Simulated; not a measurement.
**ZrF₄: single points with varied inputs**

Aim: run ZrF₄ under a spread of inputs, and see what each costs and gives.

The runs use an electronic-structure code, Gaussian basis; the settings change from run to run.

1 further run of the same task is left out (for a known fault of the program).

**1. The geometry**

The geometry comes from an earlier relaxation with PBE0-D4 in a triple-zeta def2 set; it is a stationary point. Zr takes a core potential in def2 sets; no spin-orbit term is included.

SMILES `[F][Zr]([F])([F])[F]`, 5 atoms, charge 0, spin multiplicity 1.

Atoms are counted from 1 here; the program's logs count them from 0.

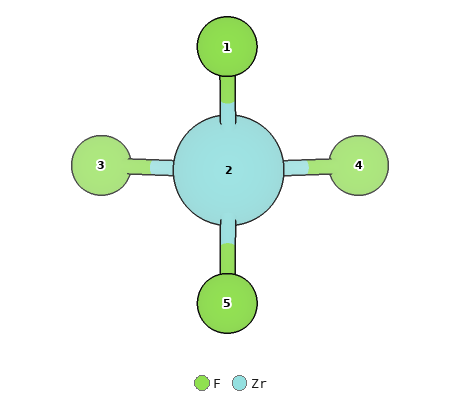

The geometry (fluorine green, zirconium light teal); atoms are numbered from 1 in the order of the file.

**2. rPW86-PBE/def2-TZVPD**

Set apart from the defaults: D3(BJ) with three-body dispersion.

Contents of in.yaml:

```yaml
crystal:
  periodic: [false, false, false]
  atoms:
    - {symbol: F, position_ang: [-0.899183, -0.143833, 1.647559]}
    - {symbol: Zr, position_ang: [0.009976, -0.014741, -0.008307]}
    - {symbol: F, position_ang: [1.633890, -0.983843, 0.086161]}
    - {symbol: F, position_ang: [-1.075883, -0.734648, -1.382308]}
    - {symbol: F, position_ang: [0.381100, 1.803465, -0.384504]}
basis:
  gaussian: {orbitals: def2-TZVPD}
hamiltonian: {xc: {name: rPW86-PBE}, dispersion: d3bjatm}
output: {forces: true}
```

Started as:

```bash
$ dft run in.yaml --threads 4 --pin off --events-out ev --progress --plain --max-ram 10444MiB
```

The log of the run:

```text
Functional definition: rPW86-PBE
  name "rPW86-PBE"
  cite "Murray, Lee & Langreth, J. Chem. Theory Comput. 5, 2754 (2009) doi:10.1021/ct900365q"
  cite "Perdew, Burke & Ernzerhof, Phys. Rev. Lett. 77, 3865 (1996) doi:10.1103/PhysRevLett.77.3865"
  parent pbe
  exchange = rpw86_x
  correlation = pbe_c
1109 factors; their error is unknown
mean field evaluation 1: about -12172.5110 eV, gradient 8.6e1 eV
mean field evaluation 2: about -12059.2595 eV, gradient 2.9e2 eV
mean field evaluation 4: about -12182.3556 eV, gradient 8.7e0 eV
mean field evaluation 8: about -12182.5042 eV, gradient 9.5e-2 eV
mean field -12182.50271954 eV, -447.6987173460 hartree, gradient 7.1e-5 eV, S^2 0.000000; 0 other end points of the search recorded, 0 dependent functions left out
the calculation of the forces begins
reference -12182.50286795 eV, -447.6987228002 hartree; 24, 24 occupied and 176, 176 virtual orbitals, 1109 factors
Total energy: -12182.56865863 eV, -447.7011405632 hartree
Atom 0 at    -0.899183    -0.143833     1.647559 Å, force    -0.459022    -0.065124     0.835942 eV/Å
Atom 1 at     0.009976    -0.014741    -0.008307 Å, force    -0.000078    -0.000273    -0.000298 eV/Å
Atom 2 at     1.633890    -0.983843     0.086161 Å, force     0.819510    -0.489212     0.047512 eV/Å
Atom 3 at    -1.075883    -0.734648    -1.382308 Å, force    -0.547716    -0.363309    -0.693245 eV/Å
Atom 4 at     0.381100     1.803465    -0.384504 Å, force     0.187306     0.917918    -0.189911 eV/Å
Dipole moment:    -0.000004    -0.000025    -0.000036 e Å
```

Run time: 4.3 s. Hardware: 4 threads of Arm Neoverse V2, shared host; peak memory 0.3 GiB.

Largest force 0.956 eV/Å, dipole 0.00 D.

**3. BHLYP/def2-TZVP**

This run has coordinates scaled by 0.96, density fitting with def2-universal-jkfit, D4 dispersion.

Contents of in.yaml:

```yaml
crystal:
  periodic: [false, false, false]
  atoms:
    - {symbol: F, position_ang: [-0.863216, -0.138080, 1.581656]}
    - {symbol: Zr, position_ang: [0.009577, -0.014151, -0.007974]}
    - {symbol: F, position_ang: [1.568535, -0.944489, 0.082715]}
    - {symbol: F, position_ang: [-1.032848, -0.705262, -1.327016]}
    - {symbol: F, position_ang: [0.365856, 1.731327, -0.369124]}
basis:
  gaussian: {orbitals: def2-TZVP, fitting: {mean_field: def2-universal-jkfit}}
hamiltonian: {xc: {name: BHLYP}, dispersion: d4}
output: {forces: true}
```

Launched as before.

The log of the run, shortened:

```text
Functional definition: BHLYP
  name "BHLYP"
  cite "Becke, J. Chem. Phys. 98, 1372 (1993) doi:10.1063/1.464304"
  cite "Becke, Phys. Rev. A 38, 3098 (1988) doi:10.1103/PhysRevA.38.3098"
  cite "Lee, Yang & Parr, Phys. Rev. B 37, 785 (1988) doi:10.1103/PhysRevB.37.785"
[...]
563 factors; integrals over basis functions are off by at most 1.6e0 eV
[...]
mean field -12155.32464173 eV, -446.6999414086 hartree, gradient 2.2e-5 eV, S^2 0.000000; 0 other end points of the search recorded, 0 dependent functions left out
[...]
reference -12155.32483567 eV, -446.6999485359 hartree; 24, 24 occupied and 140, 140 virtual orbitals, 563 factors
Total energy: -12155.44544112 eV, -446.7043807042 hartree
Atom 0 at    -0.863216    -0.138080     1.581656 Å, force    -1.412963    -0.200568     2.573354 eV/Å
Atom 1 at     0.009577    -0.014151    -0.007974 Å, force    -0.000120    -0.000525    -0.000661 eV/Å
Atom 2 at     1.568535    -0.944489     0.082715 Å, force     2.523225    -1.505965     0.146595 eV/Å
Atom 3 at    -1.032848    -0.705262    -1.327016 Å, force    -1.686829    -1.118555    -2.134664 eV/Å
Atom 4 at     0.365856     1.731327    -0.369124 Å, force     0.576687     2.825613    -0.584623 eV/Å
Dipole moment:    -0.000005    -0.000030    -0.000038 e Å
```

It took 1.2 s on 4 threads of Arm Neoverse V2, shared host.

Largest force 2.943 eV/Å, dipole 0.00 D.

**4. PBE/x2c-TZVPPall**

Options: unrestricted orbitals, atoms shaken by 0.08 Å, D3(BJ) with three-body dispersion.

Contents of in.yaml:

```yaml
crystal:
  periodic: [false, false, false]
  atoms:
    - {symbol: F, position_ang: [-1.018277, -0.181871, 1.820923]}
    - {symbol: Zr, position_ang: [0.098613, -0.193364, 0.004935]}
    - {symbol: F, position_ang: [1.831293, -1.000632, 0.006020]}
    - {symbol: F, position_ang: [-1.039770, -0.720061, -1.460411]}
    - {symbol: F, position_ang: [0.341842, 1.860712, -0.283673]}
basis:
  gaussian: {orbitals: x2c-TZVPPall}
magnetization: {spin_polarized: true, initial_magnetization: 0}
hamiltonian: {xc: {name: PBE}, dispersion: d3bjatm}
output: {forces: true}
```

Same command.

The log of the run, shortened:

```text
Functional definition: PBE
  name "PBE"
  cite "Perdew, Burke & Ernzerhof, Phys. Rev. Lett. 77, 3865 (1996) doi:10.1103/PhysRevLett.77.3865"
  parent pbe
[...]
1163 factors; their error is unknown
[...]
mean field -108788.62569013 eV, -3997.9082545333 hartree, gradient 5.0e-5 eV, S^2 0.000000; 0 other end points of the search recorded, 0 dependent functions left out
[...]
reference -108788.62577636 eV, -3997.9082577021 hartree; 38, 38 occupied and 165, 165 virtual orbitals, 1163 factors
Total energy: -108788.68787647 eV, -3997.9105398391 hartree
Relativity: scalar
Atom 0 at    -1.018277    -0.181871     1.820923 Å, force     1.871249    -0.325665    -2.825994 eV/Å
Atom 1 at     0.098613    -0.193364     0.004935 Å, force    -1.856327     3.476381     1.685322 eV/Å
Atom 2 at     1.831293    -1.000632     0.006020 Å, force    -0.523710     0.037462     0.013469 eV/Å
Atom 3 at    -1.039770    -0.720061    -1.460411 Å, force     0.724155     0.023662     0.763756 eV/Å
Atom 4 at     0.341842     1.860712    -0.283673 Å, force    -0.215367    -3.211840     0.363447 eV/Å
Dipole moment:     0.182348    -0.402914    -0.140605 e Å
```

Run time: 3.4 s. Hardware: 4 threads of Arm Neoverse V2, shared host; peak memory 0.32 GiB.

Largest force 4.286 eV/Å, dipole 2.23 D, ⟨S²⟩ 0.000.

**5. B2GP-PLYP/def2-mTZVPP**

Set apart from the defaults: atoms shaken by 0.15 Å.

Contents of in.yaml:

```yaml
crystal:
  periodic: [false, false, false]
  atoms:
    - {symbol: F, position_ang: [-0.965784, 0.128255, 1.603142]}
    - {symbol: Zr, position_ang: [-0.034623, -0.268096, -0.096000]}
    - {symbol: F, position_ang: [1.703645, -0.884568, 0.171291]}
    - {symbol: F, position_ang: [-1.085530, -0.915164, -1.340188]}
    - {symbol: F, position_ang: [0.319076, 1.845984, -0.382658]}
basis:
  gaussian: {orbitals: def2-mTZVPP}
hamiltonian: {xc: {name: B2GP-PLYP}}
```

Same command.

The log of the run, shortened:

```text
Functional definition: B2GP-PLYP
  name "B2GP-PLYP"
  cite "Karton, Tarnopolsky, Lamère, Schatz & Martin, J. Phys. Chem. A 112, 12868 (2008) doi:10.1021/jp801805p"
  cite "Becke, Phys. Rev. A 38, 3098 (1988) doi:10.1103/PhysRevA.38.3098"
  cite "Lee, Yang & Parr, Phys. Rev. B 37, 785 (1988) doi:10.1103/PhysRevB.37.785"
[...]
1225 factors; integrals over basis functions are off by at most 2.0e-4 eV
[...]
mean field -12135.25452707 eV, -445.9623782989 hartree, gradient 8.0e-6 eV, S^2 0.000000; 0 other end points of the search recorded, 0 dependent functions left out
4 core orbitals not correlated: weight in the atoms' cores, before any rotation towards them, 1.000 or more for the frozen orbitals, at most 0.000 for the correlated occupied ones
reference -12135.25464814 eV, -445.9623827480 hartree; 20, 20 occupied and 105, 105 virtual orbitals, 1225 factors
second order -35.76337111 eV of doubles, -0.00000000 eV of singles
Total energy: -12148.12946174 eV, -446.4355234210 hartree
```

It took 2.2 s on 4 threads of Arm Neoverse V2, shared host; peak memory 0.3 GiB.

**6. HSE06/ANO-RCC-VTZP**

This run has atoms shaken by 0.08 Å, D3(BJ) dispersion, high accuracy.

Contents of in.yaml:

```yaml
crystal:
  periodic: [false, false, false]
  atoms:
    - {symbol: F, position_ang: [-0.862390, -0.051633, 1.691379]}
    - {symbol: Zr, position_ang: [0.013425, -0.007756, -0.132220]}
    - {symbol: F, position_ang: [1.569956, -1.021397, 0.051532]}
    - {symbol: F, position_ang: [-1.185507, -0.742602, -1.314211]}
    - {symbol: F, position_ang: [0.435789, 1.856838, -0.597163]}
basis:
  gaussian: {orbitals: ANO-RCC-VTZP}
hamiltonian: {xc: {name: HSE06}, dispersion: d3bj}
accuracy: high
output: {forces: true}
```

Launched as before.

The log of the run, shortened:

```text
Functional definition: HSE06
  name "HSE06"
  cite "Heyd, Scuseria & Ernzerhof, J. Chem. Phys. 118, 8207 (2003) doi:10.1063/1.1564060"
  cite "Krukau, Vydrov, Izmaylov & Scuseria, J. Chem. Phys. 125, 224106 (2006) doi:10.1063/1.2404663"
  cite "Heyd & Scuseria, J. Chem. Phys. 120, 7274 (2004) doi:10.1063/1.1668634"
  cite "Ernzerhof & Perdew, J. Chem. Phys. 109, 3313 (1998) doi:10.1063/1.476928"
  cite "Perdew, Burke & Ernzerhof, Phys. Rev. Lett. 77, 3865 (1996) doi:10.1103/PhysRevLett.77.3865"
  parent pbe
[...]
  # The whole range is PBE's own exchange, as in plane waves. The composition of these papers is wPBEh.
[...]
3532 factors; integrals over basis functions are off by at most 4.3e-9 eV
122 factors; integrals over basis functions are off by at most 8.3e-10 eV
[...]
mean field -108788.47112718 eV, -3997.9025744498 hartree, gradient 5.7e-8 eV, S^2 0.000000; 0 other end points of the search recorded, 0 dependent functions left out
[...]
reference -108788.47113346 eV, -3997.9025746805 hartree; 38, 38 occupied and 150, 150 virtual orbitals, 3532 factors
Total energy: -108788.52079633 eV, -3997.9043997573 hartree
Relativity: scalar
Atom 0 at    -0.862390    -0.051633     1.691379 Å, force     1.109550     0.078786    -2.405385 eV/Å
Atom 1 at     0.013425    -0.007756    -0.132220 Å, force    -0.373064     2.392988     3.207458 eV/Å
Atom 2 at     1.569956    -1.021397     0.051532 Å, force     0.287417    -0.225119    -0.189444 eV/Å
Atom 3 at    -1.185507    -0.742602    -1.314211 Å, force    -0.669615    -0.530287    -0.912446 eV/Å
Atom 4 at     0.435789     1.856838    -0.597163 Å, force    -0.354288    -1.716368     0.299818 eV/Å
Dipole moment:     0.063434    -0.128582    -0.275974 e Å
```

Wall time 2.9 min (4 threads of Arm Neoverse V2, shared host); peak memory 1.4 GiB.

Largest force 4.019 eV/Å, dipole 1.49 D.

**7. B2GP-PLYP/def2-SVPD**

Options: atoms shaken by 0.08 Å, the search for lower states set to light.

Contents of in.yaml:

```yaml
crystal:
  periodic: [false, false, false]
  atoms:
    - {symbol: F, position_ang: [-0.979722, -0.118126, 1.677985]}
    - {symbol: Zr, position_ang: [0.038702, 0.042495, -0.061189]}
    - {symbol: F, position_ang: [1.684802, -1.008784, 0.119987]}
    - {symbol: F, position_ang: [-0.964978, -0.654325, -1.325978]}
    - {symbol: F, position_ang: [0.284079, 1.836117, -0.340567]}
basis:
  gaussian: {orbitals: def2-SVPD}
hamiltonian: {xc: {name: B2GP-PLYP}}
scf: {lower_state_search: light}
output: {forces: true}
```

Launched as before.

The log of the run, shortened:

```text
Functional definition: B2GP-PLYP
  name "B2GP-PLYP"
  cite "Karton, Tarnopolsky, Lamère, Schatz & Martin, J. Phys. Chem. A 112, 12868 (2008) doi:10.1021/jp801805p"
  cite "Becke, Phys. Rev. A 38, 3098 (1988) doi:10.1103/PhysRevA.38.3098"
  cite "Lee, Yang & Parr, Phys. Rev. B 37, 785 (1988) doi:10.1103/PhysRevB.37.785"
[...]
1203 factors; integrals over basis functions are off by at most 2.7e-4 eV
[...]
mean field -12123.58301028 eV, -445.5334579680 hartree, gradient 2.2e-6 eV, S^2 0.000000; 0 other end points of the search recorded, 0 dependent functions left out
4 core orbitals not correlated: weight in the atoms' cores, before any rotation towards them, 1.000 or more for the frozen orbitals, at most 0.000 for the correlated occupied ones
reference -12123.58314051 eV, -445.5334627539 hartree; 20, 20 occupied and 102, 102 virtual orbitals, 1203 factors
second order -33.29845172 eV of doubles, -0.00000000 eV of singles
[...]
Total energy: -12135.57058313 eV, -445.9739931448 hartree
Atom 0 at    -0.979722    -0.118126     1.677985 Å, force     0.994931     0.155446    -1.823706 eV/Å
Atom 1 at     0.038702     0.042495    -0.061189 Å, force     2.468568    -1.138889     6.946260 eV/Å
Atom 2 at     1.684802    -1.008784     0.119987 Å, force    -0.702606     0.607336    -0.256553 eV/Å
Atom 3 at    -0.964978    -0.654325    -1.325978 Å, force    -3.215987    -2.163509    -4.245182 eV/Å
Atom 4 at     0.284079     1.836117    -0.340567 Å, force     0.455094     2.539616    -0.620818 eV/Å
Dipole moment:    -0.001045     0.097395    -0.369112 e Å
```

Wall time 6 s (4 threads of Arm Neoverse V2, shared host); peak memory 0.47 GiB.

Largest force 7.459 eV/Å, dipole 1.83 D.

**8. LC-wPBE/STO-3G**

Options: atoms shaken by 0.03 Å, the search for lower states set to light.

Contents of in.yaml:

```yaml
crystal:
  periodic: [false, false, false]
  atoms:
    - {symbol: F, position_ang: [-0.900052, -0.162375, 1.626588]}
    - {symbol: Zr, position_ang: [0.055316, 0.028030, -0.005012]}
    - {symbol: F, position_ang: [1.655377, -0.990650, 0.102630]}
    - {symbol: F, position_ang: [-1.118400, -0.735909, -1.415871]}
    - {symbol: F, position_ang: [0.406675, 1.832217, -0.387667]}
basis:
  gaussian: {orbitals: STO-3G}
hamiltonian: {xc: {name: LC-wPBE}}
scf: {lower_state_search: light}
output: {forces: true}
```

Same command.

The log of the run, shortened:

```text
Functional definition: LC-wPBE
  name "LC-wPBE"
  cite "Vydrov & Scuseria, J. Chem. Phys. 125, 234109 (2006) doi:10.1063/1.2409292"
  cite "Heyd & Scuseria, J. Chem. Phys. 120, 7274 (2004) doi:10.1063/1.1668634"
  cite "Ernzerhof & Perdew, J. Chem. Phys. 109, 3313 (1998) doi:10.1063/1.476928"
  cite "Perdew, Burke & Ernzerhof, Phys. Rev. Lett. 77, 3865 (1996) doi:10.1103/PhysRevLett.77.3865"
  parent pbe
[...]
620 factors; integrals over basis functions are off by at most 6.7e-5 eV
176 factors; integrals over basis functions are off by at most 7.1e-7 eV
[...]
mean field -106074.01933160 eV, -3898.1483108837 hartree, gradient 2.2e-5 eV, S^2 0.000000; 0 other end points of the search recorded, 0 dependent functions left out
[...]
reference -106074.01933161 eV, -3898.1483108838 hartree; 38, 38 occupied and 9, 9 virtual orbitals, 620 factors
Total energy: -106074.01933161 eV, -3898.1483108838 hartree
Atom 0 at    -0.900052    -0.162375     1.626588 Å, force     0.605245     0.218176    -0.841318 eV/Å
Atom 1 at     0.055316     0.028030    -0.005012 Å, force    -1.977405    -2.081787    -1.628873 eV/Å
Atom 2 at     1.655377    -0.990650     0.102630 Å, force    -0.779240     0.603711    -0.054173 eV/Å
Atom 3 at    -1.118400    -0.735909    -1.415871 Å, force     2.127637     1.379717     2.433517 eV/Å
Atom 4 at     0.406675     1.832217    -0.387667 Å, force     0.023762    -0.119817     0.090848 eV/Å
Dipole moment:     0.075373     0.072618     0.045069 e Å
```

Wall time 0.8 s (4 threads of Arm Neoverse V2, shared host).

Largest force 3.515 eV/Å, dipole 0.55 D.

**9. SVWN5/def2-SVPD**

Set apart from the defaults: atoms shaken by 0.03 Å.

Contents of in.yaml:

```yaml
crystal:
  periodic: [false, false, false]
  atoms:
    - {symbol: F, position_ang: [-0.878668, -0.144025, 1.635875]}
    - {symbol: Zr, position_ang: [0.012969, 0.002537, -0.006192]}
    - {symbol: F, position_ang: [1.646825, -1.015587, 0.066796]}
    - {symbol: F, position_ang: [-1.047239, -0.771623, -1.417728]}
    - {symbol: F, position_ang: [0.439818, 1.813495, -0.408516]}
basis:
  gaussian: {orbitals: def2-SVPD}
hamiltonian: {xc: {name: SVWN5}}
output: {forces: true}
```

Same command.

The log of the run, shortened:

```text
Functional definition: SVWN5
  name "SVWN5"
  cite "Dirac, Proc. Camb. Phil. Soc. 26, 376 (1930) doi:10.1017/S0305004100016108"
  cite "Slater, Phys. Rev. 81, 385 (1951) doi:10.1103/PhysRev.81.385"
  cite "Vosko, Wilk & Nusair, Can. J. Phys. 58, 1200 (1980) doi:10.1139/p80-159"
[...]
1018 factors; their error is unknown
[...]
mean field -12078.31437165 eV, -443.8698661824 hartree, gradient 3.0e-5 eV, S^2 0.000000; 0 other end points of the search recorded, 0 dependent functions left out
[...]
reference -12078.31441945 eV, -443.8698679394 hartree; 24, 24 occupied and 102, 102 virtual orbitals, 1018 factors
Total energy: -12078.31441945 eV, -443.8698679394 hartree
Atom 0 at    -0.878668    -0.144025     1.635875 Å, force    -0.279863     0.010061     0.476093 eV/Å
Atom 1 at     0.012969     0.002537    -0.006192 Å, force     0.723523    -0.693327    -1.245616 eV/Å
Atom 2 at     1.646825    -1.015587     0.066796 Å, force    -0.715903     0.483783     0.034515 eV/Å
Atom 3 at    -1.047239    -0.771623    -1.417728 Å, force     0.384107     0.401233     0.641946 eV/Å
Atom 4 at     0.439818     1.813495    -0.408516 Å, force    -0.111864    -0.201749     0.093062 eV/Å
Dipole moment:    -0.059433     0.065798     0.074367 e Å
```

Run time: 0.75 s. Hardware: 4 threads of Arm Neoverse V2, shared host.

Largest force 1.599 eV/Å, dipole 0.56 D.

**10. The runs in one table**

```tsv
level	charge	multiplicity	geometry	functions	energy (eV)	time
rPW86-PBE/def2-TZVPD	0	1	relaxed	200	-12182.569	4.3 s
BHLYP/def2-TZVP	0	1	scaled	164	-12155.445	1.2 s
PBE/x2c-TZVPPall	0	1	shaken	203	-108788.688	3.4 s
B2GP-PLYP/def2-mTZVPP	0	1	shaken	129	-12148.129	2.2 s
HSE06/ANO-RCC-VTZP	0	1	shaken	188	-108788.521	2.9 min
B2GP-PLYP/def2-SVPD	0	1	shaken	126	-12135.571	6 s
LC-wPBE/STO-3G	0	1	shaken	47	-106074.019	0.8 s
SVWN5/def2-SVPD	0	1	shaken	126	-12078.314	0.75 s
```

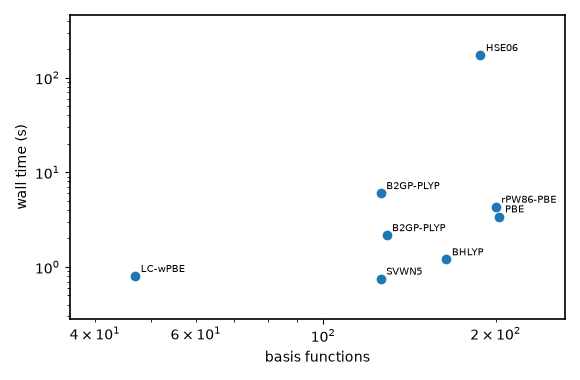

Wall time against the number of basis functions (shared host).

**11. What came out**

| quantity | value |
| --- | --- |
| runs | 8 |
| quickest | SVWN5/def2-SVPD, 0.75 s |
| slowest | HSE06/ANO-RCC-VTZP, 2.9 min |

In words: The runs differ in state or geometry as well as level, so their energies can't be set against each other. Run time spans a factor of 230, from SVWN5/def2-SVPD to HSE06/ANO-RCC-VTZP. The jobs differ in tasks and options as well as level. At the PBE0-D4/def2-TZVP geometry and in the same state, runs without warnings or point charges leave forces up to 0.96 eV/Å (rPW86-PBE/def2-TZVPD), against 7.5 eV/Å where the atoms were moved.
